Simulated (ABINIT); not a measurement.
# A GW chain in ABINIT: BeTe (F-43m)

Wanted: ground state, empty states, screening and self-energy for BeTe (F-43m).

Program: ABINIT 10.8.3. Level of theory: PBE and many-body steps on it, plane waves. Results are calculated unless marked as measured.

**The experiments to reproduce.**

- Gap 2.7 eV: absolute (indirect, Gamma to X) gap; bulk crystal (quoted from earlier experiment) (quoted in “The band structure of BeTe - a combined experimental and theoretical study”, 1997, arxiv:cond-mat/9712266).

- Gap 2.8 eV: absolute (indirect, Gamma to X) gap, second literature value; film (quoted from earlier experiment) (quoted in “The band structure of BeTe - a combined experimental and theoretical study”, 1997, arxiv:cond-mat/9712266).

Most raw output is cut from this account.

## 1. Starting point

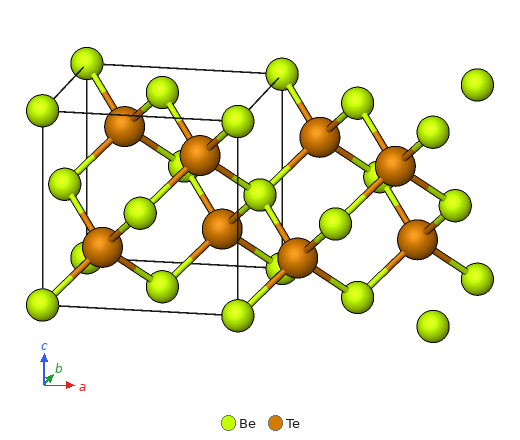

Start, viewed slightly off an axis; beryllium green, tellurium orange. 2×1×1 cells are drawn. This picture shows the conventional cell, with its axes. Bonds to atoms that aren't drawn are left out. Some periodic images of atoms are drawn too.

The cell and positions are those that the Materials Project relaxed with its own functionals (PBE, PBE+U or r2SCAN), kept fixed. Spin-orbit coupling is left out unless a step names it.

## 2. Ground state

This step: ABINIT 10.8.3; DFT, PBE, plane waves, norm-conserving pseudopotentials.

The ground-state density comes first.

Input file run.abi:

```
acell 3*1.0 Angstrom
rprim 
  -0.000000000000 2.831458787600 2.831458787600
  2.831458787600 0.000000000000 2.831458787600
  2.831458787600 2.831458787600 0.000000000000
ntypat 2
znucl 4 52
natom 2
typat 1 2
xred 
  0.000000000000 0.000000000000 0.000000000000
  0.750000000000 0.750000000000 0.750000000000
pp_dirpath "pseudos"
pseudos "Be.upf, Te.upf"
ecut 38
ngkpt 6 6 6
nshiftk 1
shiftk 0 0 0
kptopt 1
chksymbreak 0
nband 15
occopt 1
tolvrs 1e-10
nstep 60
prtwf 0
optforces 0
optstress 0
indata_prefix "in"
outdata_prefix "out"
tmpdata_prefix "tmp"
```

The run is started by

```bash
$ OMP_NUM_THREADS=1 mpirun -n 8 abinit run.abi > log
```

The job ended after 5.4 s (8 MPI ranks of Arm Neoverse V2, shared host; peak memory 0.61 GiB).

This step gave:

* total energy: -3233.7959 eV
* gap: 2.028 eV
* k of the valence top: 0, 0, 0
* k of the conduction bottom: 0.5, 0.5, 0
* least direct gap: 3.657 eV

The gap is indirect, with the least direct gap 1.63 eV higher.

## 3. Bands along the symmetry lines

Levels along a band path, at the cheap level, show where the edges lie and whether the meshes to come will hold them.

Input file run.abi:

```
acell 3*1.0 Angstrom
rprim 
  -0.000000000000 2.831458787600 2.831458787600
  2.831458787600 0.000000000000 2.831458787600
  2.831458787600 2.831458787600 0.000000000000
ntypat 2
znucl 4 52
natom 2
typat 1 2
xred 
  0.000000000000 0.000000000000 0.000000000000
  0.750000000000 0.750000000000 0.750000000000
pp_dirpath "pseudos"
pseudos "Be.upf, Te.upf"
ecut 38
iscf -2
irdden 1
kptopt 0
nkpt 50
kpt 
  0.00000000 0.00000000 0.00000000
  -0.06250000 -0.06250000 0.00000000
  -0.12500000 -0.12500000 0.00000000
  -0.18750000 -0.18750000 0.00000000
  -0.25000000 -0.25000000 0.00000000
  -0.31250000 -0.31250000 0.00000000
  -0.37500000 -0.37500000 0.00000000
  -0.43750000 -0.43750000 0.00000000
  -0.50000000 -0.50000000 0.00000000
  -0.48437500 -0.48437500 0.03125000
  -0.46875000 -0.46875000 0.06250000
  -0.45312500 -0.45312500 0.09375000
  -0.43750000 -0.43750000 0.12500000
  -0.42187500 -0.42187500 0.15625000
  -0.40625000 -0.40625000 0.18750000
  -0.39062500 -0.39062500 0.21875000
  -0.37500000 -0.37500000 0.25000000
  -0.37500000 0.00000000 0.37500000
  -0.32812500 0.00000000 0.32812500
  -0.28125000 0.00000000 0.28125000
  -0.23437500 0.00000000 0.23437500
  -0.18750000 0.00000000 0.18750000
  -0.14062500 0.00000000 0.14062500
  -0.09375000 0.00000000 0.09375000
  -0.04687500 0.00000000 0.04687500
  0.00000000 0.00000000 0.00000000
  0.00000000 0.00000000 0.06250000
  0.00000000 0.00000000 0.12500000
  0.00000000 0.00000000 0.18750000
  0.00000000 0.00000000 0.25000000
  0.00000000 0.00000000 0.31250000
  0.00000000 0.00000000 0.37500000
  0.00000000 0.00000000 0.43750000
  -0.00000000 -0.00000000 0.50000000
  -0.06250000 -0.03125000 0.46875000
  -0.12500000 -0.06250000 0.43750000
  -0.18750000 -0.09375000 0.40625000
  -0.25000000 -0.12500000 0.37500000
  -0.31250000 -0.15625000 0.34375000
  -0.37500000 -0.18750000 0.31250000
  -0.43750000 -0.21875000 0.28125000
  -0.50000000 -0.25000000 0.25000000
  -0.50000000 -0.28125000 0.21875000
  -0.50000000 -0.31250000 0.18750000
  -0.50000000 -0.34375000 0.15625000
  -0.50000000 -0.37500000 0.12500000
  -0.50000000 -0.40625000 0.09375000
  -0.50000000 -0.43750000 0.06250000
  -0.50000000 -0.46875000 0.03125000
  -0.50000000 -0.50000000 0.00000000
istwfk *1
nband 17
nbdbuf 2
tolwfr 1e-08
nstep 40
prtwf 0
prtvol 0
indata_prefix "in"
outdata_prefix "out"
tmpdata_prefix "tmp"
```

The job ended after 7 s (8 MPI ranks; peak memory 0.54 GiB; 55 s of CPU time).

This step gave:

```
gap                        : 2.028 eV
k of the valence top       : 0, 0, 0
k of the conduction bottom : -0.5, -0.5, 0
least direct gap           : 3.657 eV
```

The gap is 2.028 eV, as in the run before at this level.

Electronic bands along the path, in eV, zero at the top of the highest filled band:

```csv
point,band 7,band 8,band 9,band 10,band 11,band 12,band 13,band 14
Γ,-12.19,0.00,0.00,0.00,3.66,3.66,3.66,3.72
X,-10.42,-5.01,-2.57,-2.57,2.03,2.71,9.68,9.68
U,-10.44,-4.67,-3.78,-2.17,2.75,5.30,7.89,8.17
jump to K,-10.44,-4.67,-3.78,-2.17,2.75,5.30,7.89,8.17
Γ,-12.19,0.00,0.00,0.00,3.66,3.66,3.66,3.72
L,-10.89,-5.42,-1.10,-1.10,3.06,4.63,4.63,7.93
W,-10.39,-4.50,-3.60,-3.12,5.30,5.58,5.62,6.17
X,-10.42,-5.01,-2.57,-2.57,2.03,2.71,9.68,9.68
```

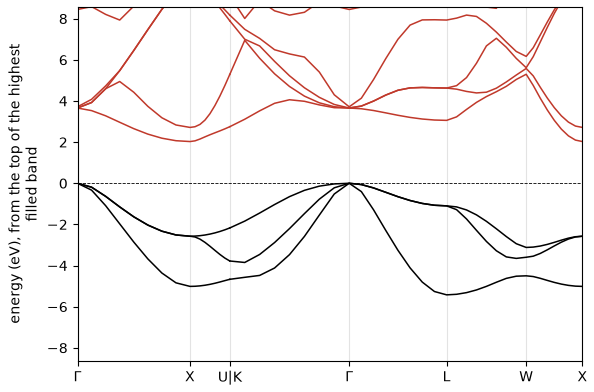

Electronic bands along the path; lines of filled and empty bands in two colours.

## 4. Empty states on the mesh, 4×4×4 mesh, 91 bands

The sums over transitions need many empty states on a uniform mesh; this step solves for them.

Input file run.abi:

```
acell 3*1.0 Angstrom
rprim 
  -0.000000000000 2.831458787600 2.831458787600
  2.831458787600 0.000000000000 2.831458787600
  2.831458787600 2.831458787600 0.000000000000
ntypat 2
znucl 4 52
natom 2
typat 1 2
xred 
  0.000000000000 0.000000000000 0.000000000000
  0.750000000000 0.750000000000 0.750000000000
pp_dirpath "pseudos"
pseudos "Be.upf, Te.upf"
ecut 38
ngkpt 4 4 4
nshiftk 1
shiftk 0 0 0
kptopt 1
chksymbreak 0
iscf -2
irdden 1
istwfk *1
nband 91
nbdbuf 8
tolwfr 1e-09
nstep 60
prtvol 0
indata_prefix "in"
outdata_prefix "out"
tmpdata_prefix "tmp"
```

Wall time 9.3 s (8 MPI ranks); peak memory 0.56 GiB.

Numbers from this step:

```
gap                                                           : 2.028 eV
k of the valence top                                          : 0, 0, 0
k of the conduction bottom                                    : 0.5, 0.5, 0
least direct gap                                              : 3.657 eV
k points computed                                             : 8
lowest point of the top converged band, above the valence top : 71.0348 eV
```

On this mesh the gap is 2.028 eV.

## 5. Screening, 4×4×4 mesh, 83 bands, screening to 136.1 eV

The RPA dielectric matrix is built and inverted for each q.

This step: RPA screening on PBE, plane waves, norm-conserving pseudopotentials.

Changes to run.abi since step 4:

```diff
@@ -20,10 +20,11 @@
 chksymbreak 0
-iscf -2
-irdden 1
 istwfk *1
-nband 91
-nbdbuf 8
-tolwfr 1e-09
-nstep 60
-prtvol 0
+occopt 1
+irdwfk 1
+optdriver 3
+nband 83
+ecuteps 5
+inclvkb 2
+awtr 1
+symchi 1
 indata_prefix "in"
```

Run time: 8.9 s. Hardware: 8 MPI ranks; peak memory 1.2 GiB; 70 s of CPU time.

This step gave:

```
ε∞ with local fields, on this mesh, along the program's q direction : 8.971
the same without local fields                                       : 10.25
plasma frequency                                                    : 24.65 eV
plane waves in the screening matrix                                 : 169
```

Local fields lower ε∞ by 12 %. On a Γ-centred mesh this coarse the value itself is usually too large, while a short band sum pulls it down.

## 6. Self-energy, 4×4×4 mesh, 83 bands, screening to 136.1 eV

The self-energy is evaluated for the states that the input lists, and the levels follow from it, in one-shot runs by the linearised quasiparticle equation.

This step: G0W0 on PBE, plane waves, norm-conserving pseudopotentials.

Changes to run.abi since step 5:

```diff
@@ -23,8 +23,17 @@
 irdwfk 1
-optdriver 3
+optdriver 4
 nband 83
+gwcalctyp 0
+ecutsigx 38
+symsigma 1
+nkptgw 2
+kptgw 
+  0.0000000000 0.0000000000 0.0000000000
+  0.5000000000 0.5000000000 0.0000000000
+bdgw 
+  8 13
+  9 12
 ecuteps 5
-inclvkb 2
-awtr 1
-symchi 1
+irdscr 1
+ppmodel 1
 indata_prefix "in"
```

It took 3.8 s on 8 MPI ranks; peak memory 1.1 GiB; 29 s of CPU time.

Numbers from this step:

```yaml
g0w0_gap_on_the_points_computed: 3.311 eV
starting_gap_on_the_mesh: 2.028 eV
k_of_the_valence_top: 0, 0, 0
k_of_the_conduction_bottom: 0.5, 0.5, 0
z_at_the_valence_top: 0.801
z_at_the_conduction_bottom: 0.814
least_direct_g0w0_gap_on_the_computed_points: 5.24 eV
```

The gap on the mesh goes from 2.03 eV to 3.31 eV, a correction of +1.28 eV.

Limits: finite bands, cutoff and mesh; exchange with frozen shells missing; no spin-orbit coupling; coarse k mesh. v1 is the top filled band, c1 the lowest empty one. The levels before and after the correction (eV, zero at the valence-band top of each column):

```csv
,conduction bottom,valence top
Kohn-Sham,2.03,0.00
G0W0,3.31,0.00
```

```csv
,level,energy (eV)
Kohn-Sham,Γ v3-v1,0.000
Kohn-Sham,Γ c1-c3,3.657
Kohn-Sham,(0.5 0.5 0) v2-v1,-2.574
Kohn-Sham,(0.5 0.5 0) c1,2.028
Kohn-Sham,(0.5 0.5 0) c2,2.714
G0W0,Γ v3-v1,0.000
G0W0,Γ c1-c3,5.240
G0W0,(0.5 0.5 0) v2-v1,-2.605
G0W0,(0.5 0.5 0) c1,3.311
G0W0,(0.5 0.5 0) c2,4.149
```

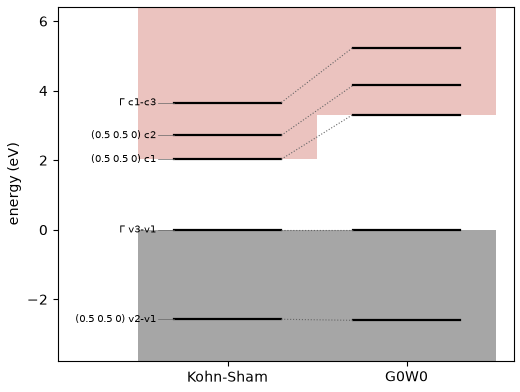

Levels before and after the correction. Shaded: valence and conduction bands.

## 7. Where the time went

Times are wall times on 8 MPI ranks of Arm Neoverse V2, shared host, good to a factor of about two.

```csv
step,time,share,memory (GiB)
ground state,5.4 s,16 %,0.61
bands along the symmetry lines,7 s,20 %,0.54
empty states on the mesh,9.3 s,27 %,0.56
screening,8.9 s,26 %,1.2
self-energy,3.8 s,11 %,1.1
```

## 8. What came out

- PBE gap: 2.03 eV, indirect
- G0W0 gap on the mesh: 3.31 eV
- GW settings: 4×4×4 mesh, 83 bands, screening to 136.1 eV, Godby-Needs plasmon pole
- known limits: not at the basis limit; exchange with frozen shells missing; no spin-orbit coupling; coarse k mesh

G0W0 moves the gap on the mesh from 2.03 eV to 3.31 eV (+1.28 eV), with Z of 0.80 and 0.81 at the edges. Local fields lower the RPA ε∞ on this mesh from 10.25 to 8.97; a Γ-centred mesh this coarse tends to raise both, most where the direct gap is narrow, while a short band sum lowers them. Only 2 of the mesh's irreducible points were corrected, so a valley elsewhere could overtake. Against experiment, by G0W0@PBE: the gap of 3.31 eV lies +0.61 eV from the measured 2.7 eV (indirect, quoted 1997); the gap of 3.31 eV lies +0.51 eV from the measured 2.8 eV (indirect, quoted 1997). The calculation has static nuclei and no excitons; a measured gap holds zero-point and thermal motion, which mostly lowers it. With atoms this heavy the missing spin-orbit coupling can matter too. Bands and cutoff are finite, so the gap is not at the basis limit. The miss can reach some tenths of an eV and take either sign; the mesh is an error of its own. In the G0W0 run levels were corrected at 2 k points alone, so a gap called «on the mesh» is the least over those, and an edge elsewhere would be missed. The 4×4×4 mesh is coarse for this cell, which bears on the long-range parts of exchange and screening. The norm-conserving file of at least one element keeps a d shell over frozen s and p shells of the same row. Exchange with those shells is missing from the self-energy, an error of 0.3 to 0.9 eV in cases checked, whose sign depends on which edge lies on those atoms.

[Paths, hosts, dates, memory and timing lines, banners, echoed tables and standing remarks are left out of the program output.]

[Logs are printed without paths, hosts, clocks, repeated set-up lines and the standing remarks that a program may print on its own settings, such as how far it seeks lower states.]

[Runs of the session that timed out or met a known fault of the program may be left out.]

[Hosts, paths, dates, database ids (printed as entryN), source tags and the programs' standing remarks are cut or masked in the printed files.]

[G0W0 gaps are taken among the corrected bands and points alone; a level outside them can change the order at an edge.]

[Where the unnamed code stands beside ABINIT at settings called matched, ABINIT's density can come from a denser mesh and the files from another edition; pairs whose starting gaps differed by over 0.03 eV were left out, so agreement reads better than it is.]
